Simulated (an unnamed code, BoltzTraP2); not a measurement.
# Band extrema and thermoelectric coefficients of LiC

Wanted: the gap, valleys, effective masses and constant-relaxation-time transport of LiC.

Main program and level: unnamed code; DFT PBEsol, scalar-relativistic, plane waves, PAW.

### 1. The starting structure

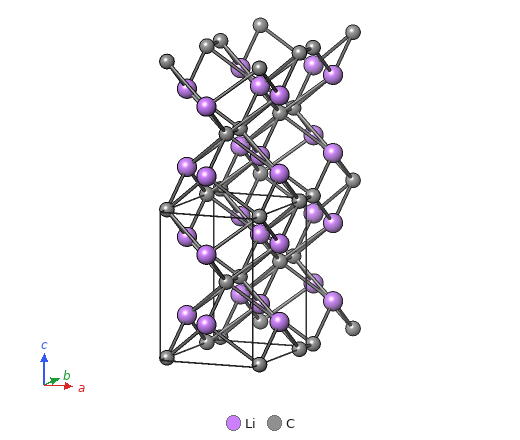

The cell as given, slightly off an axis (lithium purple, carbon grey). 1×2×2 cells are drawn. This picture shows the conventional cell, with its axes. Some periodic images of atoms are drawn too.

### 2. A first look on a coarse mesh

A coarse mesh with broad smearing shows cheaply whether there is a gap and how far the cell is from rest. The later settings follow from it.

Input file input.yaml:

```yaml
crystal:
  lattice:
    - [-1.826, 2.4156, 2.7172]
    - [1.826, -2.4156, 2.7172]
    - [1.826, 2.4156, -2.7172]
  atoms:
    - { symbol: Li, position: [0.736, 0.236, 0.5] }
    - { symbol: Li, position: [0.264, 0.764, 0.5] }
    - { symbol: C, position: [0.1269, 0.0, 0.1269] }
    - { symbol: C, position: [0.8731, 0.0, 0.8731] }
kpoints:
  mp_grid: { grid: [6, 6, 6] }
hamiltonian:
  xc: pbesol
scf:
  occupations: { method: gaussian, width: 0.05 }
output:
  forces: true
  stress: true
  eigenvalues: true
```

Started as:

```console
> dft run input.yaml --threads 2 --pin off --max-ram 5120MiB --backend cpu --events-out ev --progress --plain --runs-dir out
```

Numbers of over 12 decimals in the logs are rounded to 6 here.

What it wrote:

```text
Engine: dft, aarch64-unknown-linux-gnu
Pseudopotentials: kind: paw
Pseudopotential: Li, paw, valence charge 3, recommended cutoff 420 eV (normal), Li.paw
Pseudopotential: C, paw, valence charge 4, recommended cutoff 420 eV (normal), C.paw
Functional definition: PBEsol
  exchange = pbesol_x
  correlation = pbesol_c
Crystal: 4 atoms, lattice volume = 47.941 Å³
Basis set: ecut = 420 eV, 923 PW (Γ), exchange–correlation on 60×60×60 points (8 copies of the dense FFT grid, shifted against one another)
Bands: 11, of which v1, the nominal top of the filled ones, is band 7 counted from 1 (6 counted from 0)
Symmetry: 8 space group operations
Space group: Immm (ITA 71), of the structure as read, at distance tolerance 3.6e-5 Å
k-points: 46 of 216
Non-local potential: Li, projectors of the file, l = 0: 3, l = 1: 2, l = 2: 1
Non-local potential: C, projectors of the file, l = 0: 2, l = 1: 2, l = 2: 1
PAW form: soft (Blöchl's): semilocal exchange-correlation on the pseudo side does not see the compensation charge
PAW frozen core: C, regenerated for the run's functional, and the local potential with it (the file was generated under x = pbe(κ = 0.804, μ = 0.219515), c = pbe(β = 0.066725))
PAW one-centre angular grid: Li, 110 points (default); XC on 64 Gauss nodes
PAW one-centre angular grid: C, 110 points (default); XC on 64 Gauss nodes
Initial density: superposition of atomic densities (neutral atoms: chi_scale 0, normalization atom), corrected by the library's trained network
Initial wavefunctions: pseudopotential atomic-orbital guess
Functional: x = pbesol(κ = 0.804, μ = 0.123457), c = pbesol(β = 0.046)
SCF iter   1: F=—  HF=-899.063733 eV  |F-HF|=—  |Δ(HF+E_count)|=         —  Δρ=5.72e-3  dr2=2.01e-2  ethr=1.77e-3  ⟨swp⟩=4.9  Hψ=2771  notcnv=0
preconditioner: auto → none  [insulator: Δε(μ)=3.416 eV  Ē_g=10.962 eV  σ=0.050 eV  W_gap=1.00  n_scr=12 (ndim 8)  ℏωp=17.0 eV  f_vac=0.013  D(μ)=0.00/eV (n_scr^D=0)  ε∞_Penn≈3.4]
SCF iter   2: F=—  HF=-899.058743 eV  |F-HF|=—  |Δ(HF+E_count)|=   4.99e-3  Δρ=1.39e-3  dr2=6.67e-4  ethr=1.44e-4  ⟨swp⟩=2.5  Hψ=1238  notcnv=0
SCF iter   3: F=—  HF=-899.058810 eV  |F-HF|=—  |Δ(HF+E_count)|=   6.70e-5  Δρ=5.17e-4  dr2=8.31e-5  ethr=4.76e-6  ⟨swp⟩=3.0  Hψ=876  notcnv=0
SCF iter   4: F=—  HF=-899.058903 eV  |F-HF|=—  |Δ(HF+E_count)|=   9.29e-5  Δρ=2.16e-4  dr2=1.53e-5  ethr=5.93e-7  ⟨swp⟩=2.5  Hψ=815  notcnv=0
SCF iter   5: F=—  HF=-899.058924 eV  |F-HF|=—  |Δ(HF+E_count)|=   2.12e-5  Δρ=4.29e-5  dr2=6.49e-7  ethr=1.09e-7  ⟨swp⟩=2.0  Hψ=818  notcnv=0
SCF iter   6: F=-899.058926 eV  HF=-899.058926 eV  |F-HF|=9.92e-9  |Δ(HF+E_count)|=   1.22e-6  Δρ=4.75e-6  dr2=8.66e-9  ethr=7.14e-10  ⟨swp⟩=6.0  Hψ=2372  notcnv=0
SCF 1 converged in 6 iterations: F = -899.058926 eV  dr2 = 8.66e-9
  greatest PAW one-centre occupation: 1.000 electrons in one spin orbital (limit 2), on the Li atom at site 1 (counted from 0), in its partial waves of l = 0
SCF converged after 6 iterations
Free energy (F): -899.058926 eV
Harris-Foulkes:  -899.058926 eV  (|F-HF|=9.92e-9)
Internal energy: -899.058926 eV  (E = F + TS)
E sigma→0 (E₀):  -899.058926 eV
Fermi energy:    2.583628 eV
--- Per-component energies (eV) ---
  E_band       = -195.704201
  E_kinetic    = 218.163286
  E_local      = -542.705871  (includes V_loc(G=0)·N_el)
  E_nonlocal   = -9.302772
  E_hartree    = 159.301751
  E_xc         = -115.135490
  E_vxc        = -144.083701  (∫ρ·V_xc dr)
  E_paw        = -229.487934  (= ΣΔE_a)
  E_vpaw       = -36.379912  (= ΣTr[D̂ρ^β])
  E_aug_tail   = 0.000047  (compensation charges beyond the density's cutoff)
  E_ewald      = -379.934143
  E_core_change = 0.042201  (= ΣΔE_core)
  E_smearing   = -0.000000  (= −TS)
  E_closure    = 0.000000  (closes the sum)
  Σ components = -899.058926   (vs F -899.058926, Δ=0.00e0)
--- Forces (eV/Å), atoms counted from 1 ---
  atom   1  Li     0.00000000     0.00000000     0.04047666
  atom   2  Li    -0.00000000    -0.00000000    -0.04047666
  atom   3  C     -0.00000000     2.74022519     0.00000000
  atom   4  C      0.00000000    -2.74022519    -0.00000000
  max |Σ_I F_I| component: 4.44e-16 eV/Å
--- Stress (GPa, compression-positive) ---
       -2.106315       0.000000       0.000000
        0.000000       9.132525      -0.000000
        0.000000      -0.000000      -2.409781
  P = ⅓ Tr σ = 1.5388 GPa (15.388 kbar)
--- Band table (eV; the first three rows and the last of 46) ---
  k-point 0: bands = [... 3 lower, -1.1740, -0.9864, 0.3457, 0.4831, 4.3228, 7.5845, 8.3838, 10.4351]
  k-point 1: bands = [... 3 lower, -1.8171, -0.4419, 0.0425, 0.2864, 4.8715, 6.6197, 8.8327, 10.2910]
  k-point 2: bands = [... 3 lower, -2.2310, -0.8527, -0.4419, 0.5692, 5.0160, 5.9444, 9.9311, 10.9358]
  k-point 45: bands = [... 3 lower, -2.8826, -1.3084, -0.3247, 0.0409, 7.8559, 8.7577, 8.8248, 10.0318]
```

Wall time 0.77 s (2 threads of Arm Neoverse V2, shared host); peak memory 0.3 GiB.

Numbers from this step:

```yaml
free_energy: -899.0589 eV
pressure: 1.539 GPa
energy_per_atom: -224.7647 eV
volume_per_atom: 11.99 Å³
vbm_k: 0.1667, 0.1667, 0.3333
cbm_k: 0, 0, 0
gap_on_the_ground_state_mesh: 3.479 eV
direct_gap_on_the_ground_state_mesh: 3.702 eV
```

Force by atom:

| atom | x (eV/Å) | y (eV/Å) | z (eV/Å) | size |
| --- | --- | --- | --- | --- |
| Li1 | 0.00 | 0.00 | 0.04 | 0.04 |
| Li2 | 0.00 | 0.00 | -0.04 | 0.04 |
| C3 | 0.00 | 2.74 | 0.00 | 2.74 |
| C4 | 0.00 | -2.74 | 0.00 | 2.74 |

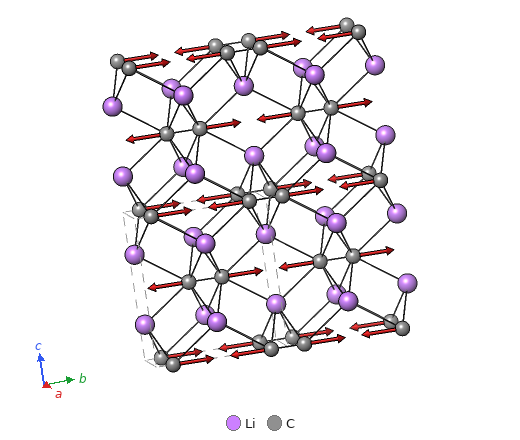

Force as arrows, the longest 2.74 eV/Å. 1×2×2 conventional cells are drawn. Some periodic images of atoms are drawn too.

The cell starts compressed (1.5 GPa), and the mesh shows a gap of 3.48 eV.

### 3. Run at the given cell

The cell keeps its given size, so that the results do not carry the functional's error in volume. The ions relax in it.

input.yaml, the sections that differ from step 2:

```yaml
kpoints:
  mp_grid: { grid: [8, 8, 8] }
scf:
  occupations: { method: gaussian, width: 0.02 }
output:
  forces: true
  stress: true
  eigenvalues: true
  populations: true
relax:
  adjacent_minimum: "off"
  f_tol: 0.001
  max_steps: 60
# crystal, hamiltonian: as in step 2
```

What it wrote:

```text
Warning: output.stress: scf.convergence.dr2_threshold = 1e-9 eV (the default of a walk held to its f_tol) is looser than the 4e-10 eV advised for a printed stress (1e-10 eV for each atom of the cell: 4). What an SCF threshold leaves in a stress goes as its square root, and in the free energy as the threshold itself, and one threshold admits the most on a small cell: [figures from the program's tests cut] Every solve  [...]
[...]
Crystal: 4 atoms, lattice volume = 47.941 Å³
Basis set: ecut = 420 eV, 923 PW (Γ), exchange–correlation on 60×60×60 points (8 copies of the dense FFT grid, shifted against one another)
Bands: 11, of which v1, the nominal top of the filled ones, is band 7 counted from 1 (6 counted from 0)
Symmetry: 8 space group operations
[...]
k-points: 95 of 512
[...]
SCF iter   1: F=—  HF=-899.063737 eV  |F-HF|=—  |Δ(HF+E_count)|=         —  Δρ=5.72e-3  dr2=2.01e-2  ethr=1.77e-3  ⟨swp⟩=5.5  Hψ=5818  notcnv=0
[...]
SCF iter   6: F=-899.058917 eV  HF=-899.058917 eV  |F-HF|=9.42e-9  |Δ(HF+E_count)|=   1.19e-6  Δρ=4.66e-6  dr2=8.38e-9  ethr=7.14e-10  ⟨swp⟩=6.0  Hψ=4894  notcnv=0
SCF 1 converged in 6 iterations: F = -899.058917 eV  dr2 = 8.38e-9
[...]
relax step   1: F+E_penalty+E_count = -899.05891666 eV  Δ(F+E_penalty+E_count) = +0.000e0 eV  max|allowed force component| = 2.740e0 eV/Å  Δτ_max = 0.0000 Å  (6 SCF iters, dr2 threshold 1.00e-7 eV, accepted)
[...]
iter 1 solved again at ethr=1.30e-4 eV; its pass at ethr=3.10e-3 eV (dr2=1.82e-2 eV) is discarded
[...]
SCF iter   6: F=-899.101251 eV  HF=-899.101251 eV  |F-HF|=2.95e-10  |Δ(HF+E_count)|=   3.60e-9  Δρ=1.77e-6  dr2=6.78e-10  ethr=8.33e-11  ⟨swp⟩=1.0  Hψ=2864  notcnv=0
SCF 2 converged in 6 iterations: F = -899.101251 eV  dr2 = 6.78e-10
relax step   2: F+E_penalty+E_count = -899.10125141 eV  Δ(F+E_penalty+E_count) = -4.233e-2 eV  max|allowed force component| = 3.487e-1 eV/Å  Δτ_max = 0.0139 Å  (6 SCF iters, dr2 threshold 1.00e-4 eV, accepted)
SCF iter   1: F=—  HF=-899.102190 eV  |F-HF|=—  |Δ(HF+E_count)|=         —  Δρ=9.54e-4  dr2=4.40e-4  ethr=1.64e-5  ⟨swp⟩=2.0  Hψ=3417  notcnv=0
[...]
SCF iter   6: F=-899.102015 eV  HF=-899.102015 eV  |F-HF|=1.14e-13  |Δ(HF+E_count)|=  6.39e-11  Δρ=1.30e-7  dr2=3.43e-12  ethr=1.31e-12  ⟨swp⟩=1.0  Hψ=2850  notcnv=0
SCF 3 converged in 6 iterations: F = -899.102015 eV  dr2 = 3.43e-12
relax step   3: F+E_penalty+E_count = -899.10201498 eV  Δ(F+E_penalty+E_count) = -7.636e-4 eV  max|allowed force component| = 2.350e-2 eV/Å  Δτ_max = 0.0021 Å  (6 SCF iters, dr2 threshold 7.60e-6 eV, accepted)
[...]
relax step   4: F+E_penalty+E_count = -899.10202106 eV  Δ(F+E_penalty+E_count) = -6.081e-6 eV  max|allowed force component| = 7.303e-4 eV/Å  Δτ_max = 0.0006 Å  (6 SCF iters, dr2 threshold 3.45e-8 eV, accepted)
[...]
SCF iter   6: F=-899.102021 eV  HF=-899.102021 eV  |F-HF|=2.27e-12  |Δ(HF+E_count)|=  6.25e-12  Δρ=1.48e-7  dr2=8.61e-12  ethr=1.00e-12  ⟨swp⟩=2.0  Hψ=2708  notcnv=0
SCF 5 converged in 6 iterations: F = -899.102021 eV  dr2 = 8.61e-12
relax step   5: F+E_penalty+E_count = -899.10202106 eV  Δ(F+E_penalty+E_count) = +2.728e-12 eV  max|allowed force component| = 7.307e-4 eV/Å  Δτ_max = 0.0000 Å  (6 SCF iters, accepted)
SCF converged after 6 iterations
Free energy (F): -899.102021 eV
[...]
Internal energy: -899.102021 eV  (E = F + TS)
E sigma→0 (E₀):  -899.102021 eV
Fermi energy:    2.545160 eV
[...]
--- Forces (eV/Å), atoms counted from 1 ---
  atom   1  Li     0.00000000     0.00000000    -0.00073069
  atom   2  Li    -0.00000000    -0.00000000     0.00073069
  atom   3  C     -0.00000000     0.00013851     0.00000000
  atom   4  C      0.00000000    -0.00013851    -0.00000000
  max |Σ_I F_I| component: 3.47e-18 eV/Å
--- Stress (GPa, compression-positive) ---
       -1.917578       0.000000       0.000000
        0.000000      -1.315179      -0.000000
        0.000000      -0.000000      -2.317401
  P = ⅓ Tr σ = -1.8501 GPa (-18.501 kbar)
--- Band table (eV; the first three rows and the last of 95) ---
  k-point 0: bands = [... 3 lower, -1.2877, -0.9530, 0.4892, 0.6106, 4.1646, 7.3361, 8.3658, 10.5389]
  k-point 1: bands = [... 3 lower, -1.7380, -0.5077, 0.2929, 0.4298, 4.4915, 6.8054, 8.6371, 10.3246]
  k-point 2: bands = [... 3 lower, -2.1571, -0.5018, -0.1013, 0.4352, 5.2398, 5.6043, 9.2987, 10.6175]
  k-point 94: bands = [... 3 lower, -2.9883, -1.2266, -0.2311, 0.0239, 7.8950, 8.4845, 8.5418, 10.1252]
--- Relaxed structure (5 steps of the walk, 5 accepted, 0 SCFs on fresh bases) ---
  F+E_penalty+E_count = -899.10202106 eV   max|allowed force component| = 7.307e-4 eV/Å
  atoms:
    - { symbol: Li, position: [0.738279, 0.238279, 0.5] }
    - { symbol: Li, position: [0.261721, 0.761721, 0.500000] }
    - { symbol: C, position: [0.130223, 0, 0.130223] }
    - { symbol: C, position: [0.869777, 0, 0.869777] }
--- Löwdin populations: 4 sites ---
  site symbol       q [e]
     0     Li      2.3160
     1     Li      2.3160
     2      C      4.6233
     3      C      4.6233
  spilling = 0.008677 (of n_electrons = 14.000000)
```

The job ended after 6.6 s (2 threads; peak memory 0.35 GiB; 13 s of CPU time).

Relaxation path:

| step | energy less that of the first step (eV) | largest force component (eV/Å) |
| --- | --- | --- |
| 1 | 0.0000 | 2.7403 |
| 2 | -0.0423 | 0.3487 |
| 3 | -0.0431 | 0.0235 |
| 4 | -0.0431 | 0.0007 |
| 5 | -0.0431 | 0.0007 |

Forces are held to the 8 operations that the run works with; a distortion that breaks them can't arise in this run.

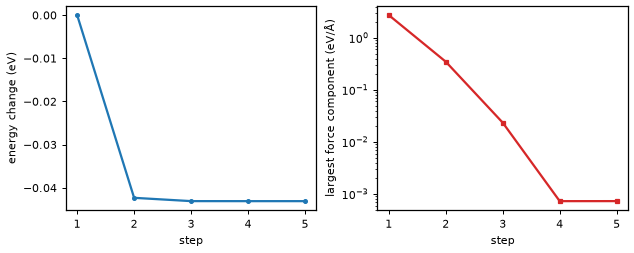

Energy and largest force along the relaxation.

The atoms that moved most (Å):

| atom | dx | dy | dz | length |
| --- | --- | --- | --- | --- |
| C4 | 0.000 | -0.016 | 0.000 | 0.016 |
| C3 | 0.000 | 0.016 | 0.000 | 0.016 |
| Li1 | 0.000 | 0.000 | 0.012 | 0.012 |
| Li2 | 0.000 | 0.000 | -0.012 | 0.012 |

The relaxed structure:

```cif
data_structure
_symmetry_space_group_name_H-M 'P 1'
_symmetry_Int_Tables_number 1
_cell_length_a 4.0685
_cell_length_b 4.0685
_cell_length_c 4.0685
_cell_angle_alpha 126.665
_cell_angle_beta 107.155
_cell_angle_gamma 96.195
_cell_volume 47.94
loop_
_atom_site_label
_atom_site_type_symbol
_atom_site_fract_x
_atom_site_fract_y
_atom_site_fract_z
_atom_site_occupancy
Li1 Li 0.73828 0.23828 0.50000 1
Li2 Li 0.26172 0.76172 0.50000 1
C3 C 0.13022 0.00000 0.13022 1
C4 C 0.86978 0.00000 0.86978 1
```

Numbers from this step:

- free energy: -899.1020 eV
- pressure: -1.850 GPa
- energy per atom: -224.7755 eV
- VBM k: 0.25, 0.25, 0.25
- gap on the ground-state mesh: 3.239 eV
- direct gap on the ground-state mesh: 3.554 eV

The relaxation ends 11 meV an atom lower, with a largest force component of 7.3e-4 eV/Å.

### 4. Band mesh and path

A mesh of 12×12×12 points at fixed density shows where the extrema lie and feeds the interpolation.

Input file input.yaml:

```yaml
crystal:
  lattice:
    - [-1.826, 2.4156, 2.7172]
    - [1.826, -2.4156, 2.7172]
    - [1.826, 2.4156, -2.7172]
  atoms:
    - { symbol: Li, position: [0.7382793381, 0.2382793381, 0.5] }
    - { symbol: Li, position: [0.2617206619, 0.7617206619, 0.5] }
    - { symbol: C, position: [0.1302225076, 0.0, 0.1302225076] }
    - { symbol: C, position: [0.8697774924, 0.0, 0.8697774924] }
kpoints:
  mp_grid: { grid: [8, 8, 8] }
  band_path:
    path:
      - [[0.0, 0.0, 0.0], [0.5, 0.5, -0.5], [0.36290114, 0.63709886, -0.36290114]]
      - [[-0.36290114, 0.36290114, 0.36290114], [0.0, 0.0, 0.0], [0.44758176, -0.44758176, 0.44758176]]
      - [[0.55241824, 0.44758176, -0.44758176], [0.5, 0.5, -0.5]]
      - [[0.0, 0.0, 0.0], [0.0, 0.5, 0.0], [0.25, 0.25, 0.25], [0.5, 0.0, 0.0], [0.0, 0.0, 0.0], [0.0, 0.0, 0.5], [0.25, 0.25, 0.25]]
    npoints: 8
hamiltonian:
  xc: pbesol
scf:
  occupations: { method: gaussian, width: 0.01 }
  n_extra_bands: 10
output:
  eigenvalues: true
  boltztrap: { nscf_kmesh: [12, 12, 12] }
checkpoint:
  read: start.run
  write: ck
  compress: false
  write_wavefunctions: false
  write_every: 100000
```

What it wrote:

```text
Warning: checkpoint.read: basis.xc_grid differs: saved 2, current 1 (points along each axis for each point of the dense box; where the key is left out runs that use forces, runs that use the stress, dielectric runs by a finite field, finite-displacement phonons, runs of phonons.displacement_patterns under a GGA or a meta-GGA, phonons by method: dfpt, dielectric runs by the response, runs on support functions, runs on [...]
[...]
Crystal: 4 atoms, lattice volume = 47.941 Å³
Basis set: ecut = 420 eV, 923 PW (Γ)
Bands: 17, of which v1, the nominal top of the filled ones, is band 7 counted from 1 (6 counted from 0)
Symmetry: 8 space group operations
[...]
k-points: 95 of 512
[...]
SCF iter   1: F=—  HF=-899.102052 eV  |F-HF|=—  |Δ(HF+E_count)|=         —  Δρ=1.09e-6  dr2=3.99e-10  ethr=8.22e-8  ⟨swp⟩=3.3  Hψ=12573  notcnv=0
eigensolver tolerance schedule: the retry pair's looser diagonalisation over-reported the residual by 28830.35 of it (diagonalisation noise at 3.25 of the residual, at the tolerance the schedule requests for it); recorded, not acted on — ethr = c·dr2/N_el stays at c = 1.0e-1
[...]
SCF iter   6: F=-899.102052 eV  HF=-899.102052 eV  |F-HF|=1.14e-13  |Δ(HF+E_count)|=    0.00e0  Δρ=2.44e-9  dr2=2.78e-15  ethr=1.00e-12  ⟨swp⟩=1.0  Hψ=3610  notcnv=0
SCF 1 converged in 6 iterations: F = -899.102052 eV  dr2 = 2.78e-15
[...]
NSCF: frozen V_eff on 92 k-points
[...]
SCF converged after 6 iterations
Free energy (F): -899.102052 eV
[...]
Internal energy: -899.102052 eV  (E = F + TS)
E sigma→0 (E₀):  -899.102052 eV
Fermi energy:    2.545169 eV
[...]
--- Band table (eV; the first three rows and the last of 95) ---
  k-point 0: bands = [... 3 lower, -1.2877, -0.9530, 0.4892, 0.6106, 4.1646, 7.3362, 8.3659, 10.5390, ... 6 higher]
  k-point 1: bands = [... 3 lower, -1.7380, -0.5077, 0.2930, 0.4298, 4.4916, 6.8054, 8.6372, 10.3246, ... 6 higher]
  k-point 2: bands = [... 3 lower, -2.1570, -0.5018, -0.1013, 0.4352, 5.2398, 5.6043, 9.2988, 10.6175, ... 6 higher]
  k-point 94: bands = [... 3 lower, -2.9883, -1.2266, -0.2310, 0.0239, 7.8950, 8.4846, 8.5418, 10.1253, ... 6 higher]
```

Run time: 4.8 s. Hardware: 2 threads; peak memory 0.34 GiB.

This step gave:

| Property | Result |
| --- | --- |
| free energy | -899.1021 eV |

Electronic bands along the path, in eV, zero at the Fermi level of the run; v1 is the highest filled band, c1 the lowest empty one:

| point | v4 | v3 | v2 | v1 | c1 | c2 | c3 | c4 |
| --- | --- | --- | --- | --- | --- | --- | --- | --- |
| Γ | -3.83 | -3.50 | -2.06 | -1.94 | 1.62 | 4.79 | 5.82 | 7.99 |
| X | -5.53 | -3.77 | -2.78 | -2.52 | 5.35 | 5.94 | 6.00 | 7.58 |
| F2 | -5.11 | -3.63 | -3.54 | -2.33 | 4.40 | 5.09 | 5.21 | 9.04 |
| jump to Σ0 | -5.11 | -3.63 | -3.54 | -2.33 | 4.40 | 5.09 | 5.21 | 9.04 |
| Γ | -3.83 | -3.50 | -2.06 | -1.94 | 1.62 | 4.79 | 5.82 | 7.99 |
| Y0 | -5.56 | -3.75 | -2.75 | -2.43 | 5.34 | 5.82 | 5.87 | 7.49 |
| jump to U0 | -5.56 | -3.75 | -2.75 | -2.43 | 5.34 | 5.82 | 5.87 | 7.49 |
| X | -5.53 | -3.77 | -2.78 | -2.52 | 5.35 | 5.94 | 6.00 | 7.58 |
| jump to Γ | -3.83 | -3.50 | -2.06 | -1.94 | 1.62 | 4.79 | 5.82 | 7.99 |
| R | -4.39 | -4.34 | -2.53 | -2.48 | 1.86 | 5.60 | 6.38 | 6.93 |
| W | -4.89 | -3.79 | -3.42 | -1.62 | 2.38 | 4.14 | 7.72 | 8.97 |
| S | -5.70 | -2.63 | -2.28 | -2.08 | 3.73 | 4.42 | 6.69 | 6.83 |
| Γ | -3.83 | -3.50 | -2.06 | -1.94 | 1.62 | 4.79 | 5.82 | 7.99 |
| T | -5.00 | -3.61 | -3.09 | -1.82 | 1.74 | 3.77 | 8.44 | 8.69 |
| W | -4.89 | -3.79 | -3.42 | -1.62 | 2.38 | 4.14 | 7.72 | 8.97 |

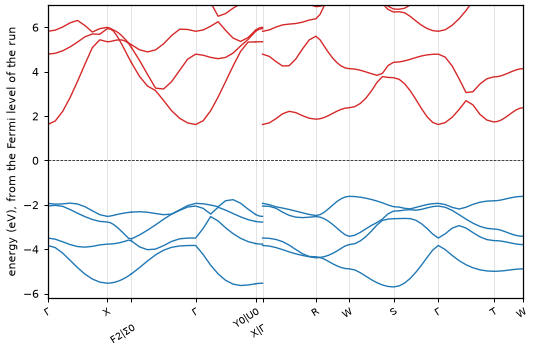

Electronic bands along the path; lines of filled and empty bands in two colours.

The path shows an indirect gap of 3.24 eV (valence top at W, conduction bottom at Γ). The least direct gap is 3.55 eV.

(Part 1 of 4 ends here.)

[Launcher and loader lines and one remark on files are left out of these logs.]

[Logs are printed without paths, hosts, clocks, repeated set-up lines and the standing remarks that a program may print on its own settings, such as how far it seeks lower states.]

[Hosts, paths, dates, database ids (printed as entryN), source tags and the programs' standing remarks are cut or masked in the printed files.]
